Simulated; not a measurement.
Rh: single-point calculation

Rh (2 atoms in the cell), computed with DFT PBE, scalar-relativistic, plane waves, PAW, PAW set soft_1, no spin polarisation.

The structure derives from a Materials Project entry. Figures and captions count atoms from 1; the log counts them from 0 in places.

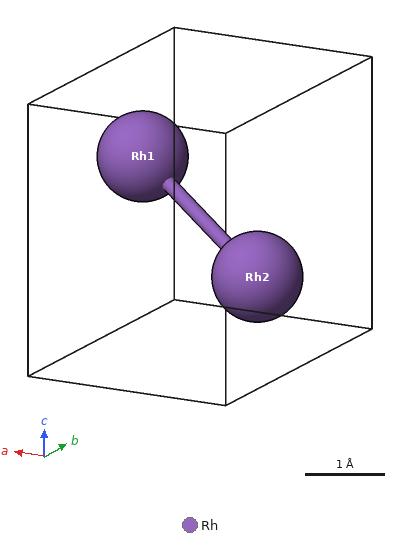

*The structure as given in the input (ball-and-stick view of the cell of the calculation, seen at an oblique angle; atoms are numbered from 1 in the order of the input).*

Near neighbours in the crystal (not all of them lie inside the picture): Rh has 12 Rh at 2.55 to 2.62 Å.

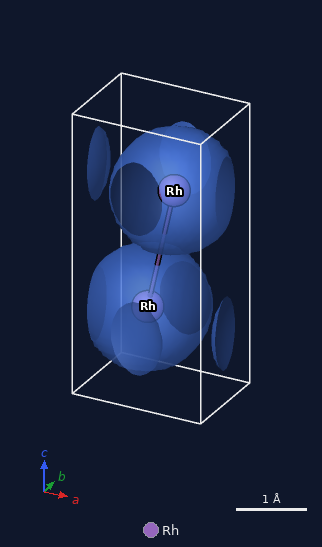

*Isosurface of the valence charge density (pseudo) at 1 e/Å³ (blue), seen slightly off an axis. Sticks mark near contacts. The outline is the cell set on symmetry axes.*

At this value the density breaks into separate islands; it holds about 75 % of the electrons treated as valence (semicore included). It is pinched off along the Rh–Rh (2.55 Å) and Rh–Rh (2.62 Å) contacts. On the grid the lowest density along these lines, outside the cores, is 0.48 e/Å³ (Rh–Rh, 2.55 Å) and 0.43 e/Å³ (Rh–Rh, 2.62 Å). Core electrons are frozen (PAW), so the fields are smoothed inside the atomic spheres.

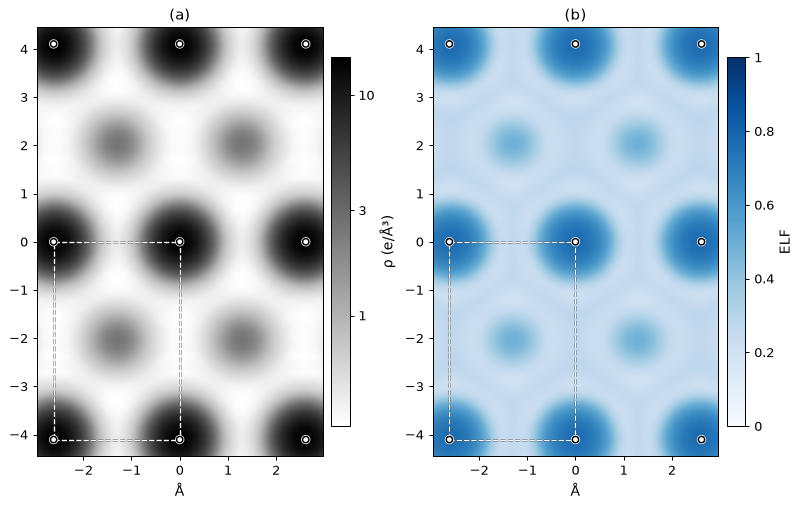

*(a) valence pseudo-density; (b) electron localisation function on the (100) plane of the conventional cell. Circles mark the nuclei in the plane (Rh).*

Atoms in the plane: Rh. Rh–Rh (2.62 Å): ρ is about 0.43 e/Å³ halfway; the ELF is about 0.25 at the midpoint; no localised pair between them. Away from the nuclei the density in this plane falls to 0.32 e/Å³ at its lowest. The strong features right at Rh lie inside the PAW spheres (semicore, d or f shells) and say nothing about bonding.

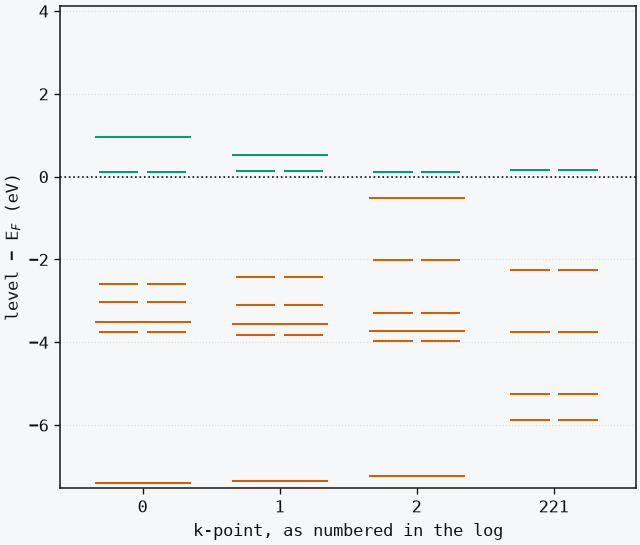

*Kohn–Sham levels near the Fermi level (dotted) at the few k-points that the log prints; levels within 0.02 eV of each other stand side by side.*

The system is metallic on the full mesh.

The input and output of the run follow.

Input file:
```yaml
crystal:
  lattice:
    - [2.6159, 0.0, 0.0]
    - [-1.30795, 2.2654358537, 0.0]
    - [0.0, 0.0, 4.1045]
  atoms:
    - { symbol: Rh, position: [0.6666666667, 0.3333333333, 0.75] }
    - { symbol: Rh, position: [0.3333333333, 0.6666666667, 0.25] }
basis:
  ecutwfc: 420
kpoints:
  mp_grid: { grid: [18, 18, 10] }
hamiltonian:
  xc: pbe
  pseudopotentials: { kind: paw, paw: { folder: soft_1 } }
scf:
  occupations: { method: gaussian, width: 0.15 }
output:
  forces: true
  stress: true
  eigenvalues: true
  write_density: true
  write_potential: true
  elf: true
  volumetric_format: npy
```

Run as:
```bash
dft run input.yaml --threads 1 --pin off --max-ram 2048MiB --backend cpu --events-out ev --progress --plain --runs-dir out
```

Log:
```
Engine: dft, x86_64-unknown-linux-gnu
Pseudopotentials: kind: paw
Pseudopotential: Rh, paw, valence charge 17, recommended cutoff 420 eV (normal), [file]
Functional definition: PBE
  parameter kappa = 0.804
  parameter beta = 0.06672455060314922
  exchange = pbe_x(kappa = kappa, mu = beta*pi^2/3)
  correlation = pbe_c(beta = beta)
Crystal: 2 atoms, lattice volume = 24.324 Å³
Basis set: ecut = 420 eV, 487 PW (Γ), exchange–correlation on 36×36×60 points (8 copies of the dense FFT grid, shifted against one another)
Bands: 21, of which v1, the nominal top of the filled ones, is band 17 counted from 1 (16 counted from 0)
Symmetry: 24 space group operations
Space group: P63/mmc (ITA 194), of the structure as read, at distance tolerance 2.9e-5 Å
k-points: 222 of 3240
Non-local potential: Rh, projectors of the file, l = 0: 3, l = 1: 2, l = 2: 2, l = 3: 1
PAW form: soft (Blöchl's): semilocal exchange-correlation on the pseudo side does not see the compensation charge
PAW one-centre angular grid: Rh, 590 points (default); XC on 64 Gauss nodes
Initial density: superposition of atomic densities (chi_scale 0.1, normalization cell)
Initial wavefunctions: pseudopotential atomic-orbital guess
Functional: x = pbe(κ = 0.804, μ = 0.2195149727645171), c = pbe(β = 0.06672455060314922)
SCF iter   1: F=—  HF=-12806.003910 eV  |F-HF|=—  |Δ(HF+E_count)|=         —  Δρ=1.08e-1  dr2=2.51e0  ethr=3.10e-3  ⟨swp⟩=4.5  Hψ=17836  notcnv=0
preconditioner: auto → none  [metal: Δε(μ)=0.008 eV  Ē_g=8.814 eV  σ=0.150 eV  W_gap=0.03  n_scr=8 (ndim 8)  ℏωp=31.9 eV  f_vac=0.000  D(μ)=2.43/eV (n_scr^D=34)  sad-step TF]
SCF iter   2: F=—  HF=-12805.415472 eV  |F-HF|=—  |Δ(HF+E_count)|=   5.88e-1  Δρ=5.73e-2  dr2=6.84e-1  ethr=3.10e-3  ⟨swp⟩=2.7  Hψ=9227  notcnv=0  defer=2
SCF iter   3: F=—  HF=-12805.221016 eV  |F-HF|=—  |Δ(HF+E_count)|=   1.94e-1  Δρ=4.54e-3  dr2=2.73e-3  ethr=2.01e-3  ⟨swp⟩=2.0  Hψ=7462  notcnv=0  defer=2
SCF iter   4: F=—  HF=-12805.221288 eV  |F-HF|=—  |Δ(HF+E_count)|=   2.72e-4  Δρ=3.87e-4  dr2=1.61e-5  ethr=8.02e-6  ⟨swp⟩=2.4  Hψ=9995  notcnv=0  defer=2
SCF iter   5: F=—  HF=-12805.221282 eV  |F-HF|=—  |Δ(HF+E_count)|=   5.67e-6  Δρ=1.15e-4  dr2=1.51e-6  ethr=4.72e-8  ⟨swp⟩=2.8  Hψ=8940  notcnv=0  defer=2
SCF iter   6: F=-12805.221282 eV  HF=-12805.221282 eV  |F-HF|=7.45e-9  |Δ(HF+E_count)|=   3.76e-7  Δρ=1.75e-5  dr2=3.09e-8  ethr=2.94e-10  ⟨swp⟩=5.9  Hψ=29164  notcnv=0
SCF 1 converged in 6 iterations: F = -12805.221282 eV  dr2 = 3.09e-8
  greatest PAW one-centre occupation: 1.000 electrons in one spin orbital (limit 2), on the Rh atom at site 1 (counted from 0), in its partial waves of l = 0
SCF converged after 6 iterations
Free energy (F): -12805.221282 eV
Harris-Foulkes:  -12805.221282 eV  (|F-HF|=7.45e-9)
Internal energy: -12805.192525 eV  (E = F + TS)
E sigma→0 (E₀):  -12805.206904 eV
Entropy (-TS):   -0.028756 eV (-14.378 meV/atom)
Fermi energy:    26.309339 eV
--- Per-component energies (eV) ---
  E_band       = -58.471397
  E_kinetic    = 1087.503948
  E_local      = -2646.966879  (includes V_loc(G=0)·N_el)
  E_nonlocal   = 597.186756
  E_hartree    = 998.780793
  E_xc         = -407.969139
  E_vxc        = -512.424618  (∫ρ·V_xc dr)
  E_paw        = -7208.517460  (= ΣΔE_a)
  E_vpaw       = -581.324502  (= ΣTr[D̂ρ^β])
  E_aug_tail   = 0.000192  (compensation charges beyond the density's cutoff)
  E_ewald      = -5225.210737
  E_smearing   = -0.028756  (= −TS)
  E_closure    = -0.000000  (closes the sum)
  Σ components = -12805.221282   (vs F -12805.221282, Δ=0.00e0)
--- Forces (eV/Å), atoms counted from 1 ---
  atom   1  Rh     0.00000000    -0.00000000     0.00000000
  atom   2  Rh     0.00000000     0.00000000     0.00000000
  max |Σ_I F_I| component: 0.00e0 eV/Å
--- Stress (GPa, compression-positive) ---
       50.847354       0.000000       0.000000
       -0.000000      50.847354       0.000000
        0.000000       0.000000      65.195737
  P = ⅓ Tr σ = 55.6301 GPa (556.301 kbar)
--- Band table (eV; the first three rows and the last of 222) ---
  k-point 0: bands = ["-53.1132", "-52.8888", "-21.5904", "-20.5703", "-20.5703", "-20.3840", "-20.3840", "-20.3731", "17.2935", "18.9069", "22.5668", "22.5668", "22.8005", "23.2863", "23.2863", "23.7085", "23.7085", "26.4284", "26.4284", "27.2573", "36.6877"]
  k-point 1: bands = ["-53.1078", "-52.8944", "-21.5619", "-20.5658", "-20.5658", "-20.4042", "-20.3886", "-20.3886", "17.4146", "18.9518", "22.4829", "22.4829", "22.7420", "23.2130", "23.2130", "23.8852", "23.8852", "26.4371", "26.4371", "26.8284", "37.2347"]
  k-point 2: bands = ["-53.0921", "-52.9106", "-21.4787", "-20.5527", "-20.5527", "-20.4943", "-20.4020", "-20.4020", "17.7633", "19.0754", "22.3412", "22.3412", "22.5875", "23.0225", "23.0225", "24.2962", "24.2962", "25.7900", "26.4310", "26.4310", "38.6179"]
  k-point 221: bands = ["-52.8796", "-52.8796", "-21.3074", "-21.3074", "-21.0011", "-21.0011", "-20.5611", "-20.5611", "20.4222", "20.4222", "21.0669", "21.0669", "22.5541", "22.5541", "24.0468", "24.0468", "26.4644", "26.4644", "34.5405", "34.5405", "36.8558"]
```

Results in brief:

- outcome: converged
- space group (tolerance 0.01 Å): P6₃/mmc (194)
- electrons treated: 34
- free energy: −12805.2213 eV
- Fermi energy: 26.309 eV
- gap on the k-point mesh: none (metallic)
- pressure: 55.63 GPa
- largest force (length of the vector): under 0.001 eV/Å
- hardware: 1 thread of AMD EPYC (Zen 5), 64 GiB of memory available, shared host
- wall time: 2.7 s
- peak memory: 0.43 GiB

Remarks:

The cell is under a pressure of 56 GPa at this level, so it is not at its equilibrium volume.
